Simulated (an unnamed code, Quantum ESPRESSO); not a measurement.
# KBr (Pm-3m): converging a phonon run, part 5 of 5

Wanted: convergence of the phonon frequencies of KBr (Pm-3m).

Quantum ESPRESSO 7.5; DFT LDA, scalar-relativistic, plane waves, PseudoDojo norm-conserving pseudopotentials.

So far. Step 26 (Zone-centre response, tr2_ph 1e-20): The highest optical mode without the LO-TO term lies at 106.1 cm⁻¹, +0.0 from the run before; 27 response iterations. Step 27 (The series together: tr2_ph): The loosest runs are far off; in its optical modes the run next to the reference lies 0.01 cm⁻¹ from it.

### 28. Cross-check with the unnamed code

A second program on the same cell, potentials, cutoff and meshes tests the implementation of the phonon response, not its convergence. Its field response is summed in its own way. Its k mesh is centred on Γ.

This step: DFT LDA, scalar-relativistic, plane waves, PseudoDojo norm-conserving pseudopotentials (unnamed code).

input.yaml

```yaml
crystal:
  lattice:
    - [3.8273259967, 0.0, 0.0]
    - [0.0, 3.8273259967, 0.0]
    - [0.0, 0.0, 3.8273259967]
  atoms:
    - { symbol: K, position: [0.0, 0.0, 0.0] }
    - { symbol: Br, position: [0.5, 0.5, 0.5] }
kpoints:
  mp_grid: { grid: [6, 6, 6] }
hamiltonian:
  xc: lda
  pseudopotentials: { kind: nc, accuracy: standard }
scf:
  occupations: { method: fixed }
output:
  eigenvalues: true
basis:
  ecutwfc: 979.61
phonons:
  method: dfpt
  dielectric: true
  rigid_motions: translations
```

Command:

```console
> dft run input.yaml --threads 4 --pin off --max-ram 8192MiB --backend cpu --events-out ev --progress --plain --runs-dir out
```

Output:

```text
Engine: dft, aarch64-unknown-linux-gnu
Pseudopotentials: kind: nc
Pseudopotential: K, nc, valence charge 9, recommended cutoff 979.609905 eV (normal), K.nc.paw (PseudoDojo's, or run here from an input of PseudoDojo's; its table is named by hamiltonian.pseudopotentials.accuracy)
Pseudopotential: Br, nc, valence charge 7, recommended cutoff 598.650497 eV (normal), Br.nc.paw (PseudoDojo's, or run here from an input of PseudoDojo's; its table is named by hamiltonian.pseudopotentials.accuracy)
Functional definition: SPW92
  exchange = slater_x
  correlation = pw_c
Crystal: 2 atoms, lattice volume = 56.064 Å³
Basis set: ecut = 979.61 eV, 3887 PW (Γ), exchange–correlation on 80×80×80 points (8 copies of the dense FFT grid, shifted against one another)
Bands: 12, of which v1, the nominal top of the filled ones, is band 8 counted from 1 (7 counted from 0)
Symmetry: 48 space group operations
k-points: 40 of 216 (irreducible under 8 space group operations, time reversal used)
Non-local potential: K, projectors of the file, l = 0: 2, l = 1: 2, l = 2: 2
Non-local potential: Br, projectors of the file, l = 0: 2, l = 1: 2, l = 2: 2
Initial density: superposition of atomic densities (chi_scale 0.1, normalization cell, long waves kept (reshape's long-wave potential 0.00 eV rms))
Initial wavefunctions: pseudopotential atomic-orbital guess
Functional: x = slater, c = lda
SCF iter   1: F=—  HF=-1247.826822 eV  |F-HF|=—  |Δ(HF+E_count)|=         —  Δρ=4.12e-2  dr2=1.58e0  ethr=3.10e-3  ⟨swp⟩=6.4  Hψ=3136  notcnv=0  defer=68
preconditioner: auto → none  [insulator: Δε(μ)=2.941 eV  Ē_g=14.651 eV  n_scr=6 (ndim 8)  ℏωp=18.6 eV  f_vac=0.000  ε∞_Penn≈2.6]
SCF iter   2: F=—  HF=-1247.142075 eV  |F-HF|=—  |Δ(HF+E_count)|=   6.85e-1  Δρ=8.89e-3  dr2=5.06e-2  ethr=3.10e-3  ⟨swp⟩=3.7  Hψ=1466  notcnv=0  defer=66
SCF iter   3: F=—  HF=-1247.128971 eV  |F-HF|=—  |Δ(HF+E_count)|=   1.31e-2  Δρ=3.88e-3  dr2=6.32e-3  ethr=3.16e-4  ⟨swp⟩=2.0  Hψ=679  notcnv=0  defer=72
SCF iter   4: F=—  HF=-1247.128396 eV  |F-HF|=—  |Δ(HF+E_count)|=   5.75e-4  Δρ=7.42e-4  dr2=2.10e-4  ethr=3.95e-5  ⟨swp⟩=4.0  Hψ=857  notcnv=0  defer=74
SCF iter   5: F=—  HF=-1247.128435 eV  |F-HF|=—  |Δ(HF+E_count)|=   3.97e-5  Δρ=5.38e-5  dr2=1.46e-6  ethr=1.31e-6  ⟨swp⟩=2.6  Hψ=702  notcnv=0  defer=74
SCF iter   6: F=—  HF=-1247.128441 eV  |F-HF|=—  |Δ(HF+E_count)|=   5.79e-6  Δρ=1.15e-5  dr2=9.47e-8  ethr=9.16e-9  ⟨swp⟩=2.6  Hψ=861  notcnv=0  defer=70
SCF iter   7: F=—  HF=-1247.128441 eV  |F-HF|=—  |Δ(HF+E_count)|=   2.83e-8  Δρ=2.23e-6  dr2=2.04e-9  ethr=5.92e-10  ⟨swp⟩=2.5  Hψ=794  notcnv=0  defer=70
SCF iter   8: F=-1247.128441 eV  HF=-1247.128441 eV  |F-HF|=4.87e-11  |Δ(HF+E_count)|=  4.37e-10  Δρ=3.04e-7  dr2=6.71e-11  ethr=1.00e-12  ⟨swp⟩=14.0  Hψ=4774  notcnv=0
SCF 1 converged in 8 iterations: F = -1247.128441 eV  dr2 = 6.71e-11
DFPT response loops at Γ: preconditioner auto → none (the input reference at scf.mixing.eps_inf says where Resta's filter doesn't serve); β = 0.50; Broyden in place of MSR1
── the response to a field inside a basis, on 8×8×8 k-points: an SCF that follows is theirs, and a resumed run solves both again ──
Bands: 9, of which v1, the nominal top of the filled ones, is band 8 counted from 1 (7 counted from 0)
k-points: 20 of 512
Initial density: handed on by an earlier stage of this run
Initial wavefunctions: pseudopotential atomic-orbital guess (no wavefunctions were taken with the density)
Eigensolver: Dense (20 Hₖ)
SCF iter   1: F=—  HF=-1247.127665 eV  |F-HF|=—  |Δ(HF+E_count)|=         —  Δρ=5.78e-5  dr2=3.76e-7  ethr=1.00e-1
preconditioner: auto → none  [insulator: Δε(μ)=4.529 eV  Ē_g=13.567 eV  n_scr=6 (ndim 8)  ℏωp=18.6 eV  f_vac=0.000  ε∞_Penn≈2.9]
SCF iter   2: F=-1247.127665 eV  HF=-1247.127665 eV  |F-HF|=1.14e-7  |Δ(HF+E_count)|=   2.92e-7  Δρ=2.89e-5  dr2=6.28e-8  ethr=2.35e-9
SCF 1 converged in 2 iterations: F = -1247.127665 eV  dr2 = 6.28e-8
DFPT response loops at Γ: mixed as the last ones told, above
WARN: field response: ε∞ stands inside a basis, on 8×8×8 points; the force constants stand on the 6×6×6 k-mesh, whose period is 13.72 times the interband length at k = (0.0000, 0.0000, 0.0000), direct gap 4.356 eV, under 14: take them and everything formed from them as unconverged, and compare with a denser kpoints.mp_grid
SCF converged after 8 iterations
Free energy (F): -1247.128441 eV
Harris-Foulkes:  -1247.128441 eV  (|F-HF|=4.87e-11)
Internal energy: -1247.128441 eV  (E = F + TS)
E sigma→0 (E₀):  -1247.128441 eV
Fermi energy:    3.519378 eV
--- Per-component energies (eV) ---
  E_band       = -104.089438
  E_kinetic    = 400.347632
  E_local      = -840.915449  (includes V_loc(G=0)·N_el)
  E_nonlocal   = 179.504580
  E_hartree    = 209.367839
  E_xc         = -311.488622
  E_vxc        = -261.762022  (∫ρ·V_xc dr)
  E_ewald      = -883.944420
  E_smearing   = -0.000000  (= −TS)
  E_closure    = 0.000000  (closes the sum)
  Σ components = -1247.128441   (vs F -1247.128441, Δ=0.00e0)
--- Band table (eV; the first three rows and the last of 40) ---
  k-point 0: bands = [... 4 lower, -8.2322, 3.1968, 3.1968, 3.1968, 7.5528, 8.8431, 8.8431, 13.3146]
  k-point 1: bands = [... 4 lower, -8.1881, 2.4514, 3.1921, 3.1921, 8.2658, 9.0834, 9.6250, 13.2346]
  k-point 2: bands = [... 4 lower, -8.0865, 1.3833, 3.1809, 3.1809, 9.5094, 9.7557, 11.1735, 13.2527]
  k-point 39: bands = [... 4 lower, -8.4243, 1.5746, 1.5746, 1.5746, 11.0011, 11.0011, 11.0011, 13.3853]
--- Phonons (Γ-DFPT): 2 representative perturbations + reference, on 40 of 216 k-points (Σ response iterations 7) ---
  k mesh reduced under 8 symmetry operations, with k and −k counted as one. Each operation leaves every solved perturbation unchanged. A smaller set is not considered because the run solves the response to a homogeneous field
  ASR residual: 3.881e-4 → 0.000e0 eV/Å²; symmetrization residual: 2.572e-8 eV/Å²
  ASR residual per site (eV/Å²): 3.88e-4 1.51e-4
  Γ frequencies (cm⁻¹): 0.00 0.00 0.00 106.10 106.10 106.10
  ε∞ (high-frequency dielectric tensor):
        3.131843     0.000000     0.000000
        0.000000     3.131843    -0.000000
        0.000000    -0.000000     3.131843
  ε⁰ (static dielectric tensor: ions relaxed, cell fixed):
        7.365233     0.000000     0.000000
        0.000000     7.365233    -0.000000
        0.000000    -0.000000     7.365233
  ε⁰ − ε∞ (ionic part):
        4.233390     0.000000     0.000000
        0.000000     4.233390     0.000000
        0.000000     0.000000     4.233390
  softest optical mode at Γ: 106.10 cm⁻¹; the repairs (sum rule, projections) moved no ω² at Γ by more than (1.64 cm⁻¹)²
  Born effective charges Z* (e; rows j = field, columns β = displacement):
    site 0:
         1.19390    0.00000    0.00000
         0.00000    1.19390    0.00000
         0.00000    0.00000    1.19390
    site 1:
        -1.19390   -0.00000    0.00000
        -0.00000   -1.19390    0.00000
         0.00000    0.00000   -1.19390
  Z* charge neutrality: 8.772e-4 e pre-enforcement
  solved inside a basis spanned on kpoints, on 8×8×8 k-points, its susceptibility summed on 10×10×10: ε∞ is read to err by 7.0e-3, Z* by 1.0e-2 e (field_mesh: kpoints solves on kpoints); Z* is corrected for what the basis lacks
  optical modes at Γ without the LO–TO term, one row a degenerate level:
      ω (cm⁻¹)  modes    IR ((D/Å)²/amu)
        106.10      3             3.7580
  optical modes at Γ + LO–TO along q̂ = [1.0000, 0.0000, 0.0000]:
      ω (cm⁻¹)  modes    IR ((D/Å)²/amu)
        106.10      2             2.5053
        162.70      1             1.2527
  optical modes at Γ + LO–TO along q̂ = [0.0000, 1.0000, 0.0000]:
      ω (cm⁻¹)  modes    IR ((D/Å)²/amu)
        106.10      2             2.5053
        162.70      1             1.2527
  optical modes at Γ + LO–TO along q̂ = [0.0000, 0.0000, 1.0000]:
      ω (cm⁻¹)  modes    IR ((D/Å)²/amu)
        106.10      2             2.5053
        162.70      1             1.2527
```

Run time: 12 s. Hardware: 4 threads of Arm Neoverse V2, shared host; peak memory 0.65 GiB; 44 s of CPU time.

Numbers from this step:

```yaml
gap_on_the_k_mesh: 4.033 eV
sum_rule_residual_before_enforcement: 3.88e-4 eV/Å²
miss_of_the_charge_sum_rule: 8.77e-4 e
estimated_error_of_the_dielectric_tensor: 0.007009
estimated_error_of_the_born_charges: 0.01002 e
mean_high_frequency_dielectric_constant: 3.132
largest_born_charge_in_size_third_of_the_trace: 1.194 e
mean_static_dielectric_constant: 7.365
highest_mode_moved_by_the_lo_to_term: 162.7 cm⁻¹
```

Transverse modes. Infrared lines, with heights relative to the strongest:

```csv
position (cm⁻¹),label,"IR intensity ((D/Å)²/amu), degenerate modes summed, relative"
106,T1u,100
```

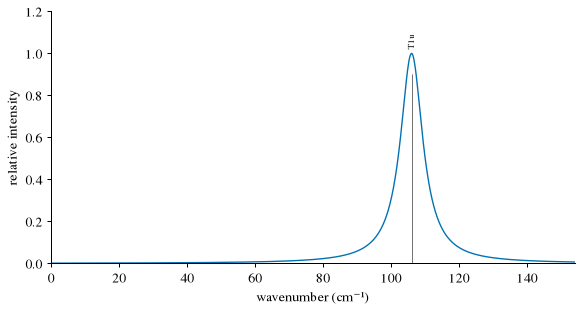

The infrared spectrum, broadened with Lorentzians of width 8 cm⁻¹; bars mark the lines.

The log warns that the force constants on this k mesh are to be taken as unconverged.

### 29. Side by side: QE PseudoDojo and the unnamed code, PseudoDojo

Worked out from the results:

```yaml
root_mean_square_difference: 0.01 cm⁻¹
largest_difference: 0.01 cm⁻¹
```

Frequencies side by side, by row:

```
q (reciprocal lattice)  mode  QE PseudoDojo (cm⁻¹)  unnamed, PseudoDojo (cm⁻¹)
                 0 0 0     1                     0                          0
                 0 0 0     2                     0                          0
                 0 0 0     3                     0                          0
                 0 0 0     4                 106.1                      106.1
                 0 0 0     5                 106.1                      106.1
                 0 0 0     6                 106.1                      106.1
```

The two runs side by side. Further quantities:

```
                                                                               quantity  QE PseudoDojo  unnamed, PseudoDojo
                                                                                mean ε∞          3.152               3.132
largest Born charge in size (e; the first before, the second after the charge sum rule)          1.204               1.194
```

At the zone centre the largest difference (acoustic modes at Γ apart) is 0.009 % of the highest mode.

### 30. Summary of results

- space group after relaxation: Pm-3m
- volume per atom: 28.0 Å³
- gap on the k-mesh: 4.03 eV
- highest optical zone-centre mode (no LO-TO term): 106.1 cm⁻¹
- highest mode moved by the LO-TO term: 162.8 cm⁻¹
- mean high-frequency dielectric constant: 3.15
- largest Born charge in size (third of the trace): 1.20 e
- mean static dielectric constant: 7.42
- imaginary optical modes at the zone centre (no q mesh in this session): none
- shift between the two tightest values of ecutwfc: 0 cm⁻¹
- shift between the two tightest values of tr2_ph: 0.010 cm⁻¹
- largest difference from the unnamed code, PseudoDojo: 0.01 cm⁻¹

In words: The step to the tightest tr2_ph moves no mode (acoustic ones at Γ apart) by more than 0.05 cm⁻¹, and from tr2_ph 1e-14 on these modes hold within 1 cm⁻¹ of the tightest run. Over the series in tr2_ph the highest listed mode runs from -140.8 to 119.0 cm⁻¹. The step to the tightest ecutwfc moves no mode (acoustic ones at Γ apart) by more than 0.05 cm⁻¹, and from ecutwfc 36 Ry on these modes hold within 1 cm⁻¹ of the tightest run. Over the series in ecutwfc the highest listed mode runs from 106.1 to 112.6 cm⁻¹. At the LDA level the optical modes of KBr (Pm-3m) at the zone centre (no LO-TO term) lie at 106 cm⁻¹. Along the directions run, the highest mode that the macroscopic field moves lies at 163 cm⁻¹. Lattice motion raises the mean dielectric constant from 3.152 to 7.421. Loose values of tr2_ph turn the lowest mode imaginary, an artefact that vanishes at the tightest setting. The Born charge of Br is -1.204 e against a formal charge of -1, somewhat above it. The Lyddane-Sachs-Teller relation holds: (ωLO/ωTO)² is 2.35 and ε₀/ε∞ is 2.35. QE PseudoDojo and the unnamed code, PseudoDojo agree to 0.01 cm⁻¹ (0.009 % of the highest mode compared) on all solved modes but the acoustic ones at Γ, without the LO-TO term. These are harmonic frequencies at zero temperature: anharmonic shifts and linewidths and thermal expansion are left out. The unnamed code's log warns that force constants on this k mesh are to be taken as unconverged, an error that the frequencies of both programs share. The structure comes from a database and need not be the phase that is stable at ambient conditions.

[Host names and launcher messages were left out of these logs when they were recorded.]

[Logs are printed without paths, hosts, clocks, repeated set-up lines and the standing remarks that a program may print on its own settings, such as how far it seeks lower states.]

[Hosts, paths, dates, database ids (printed as entryN), source tags and the programs' standing remarks are cut or masked in the printed files.]
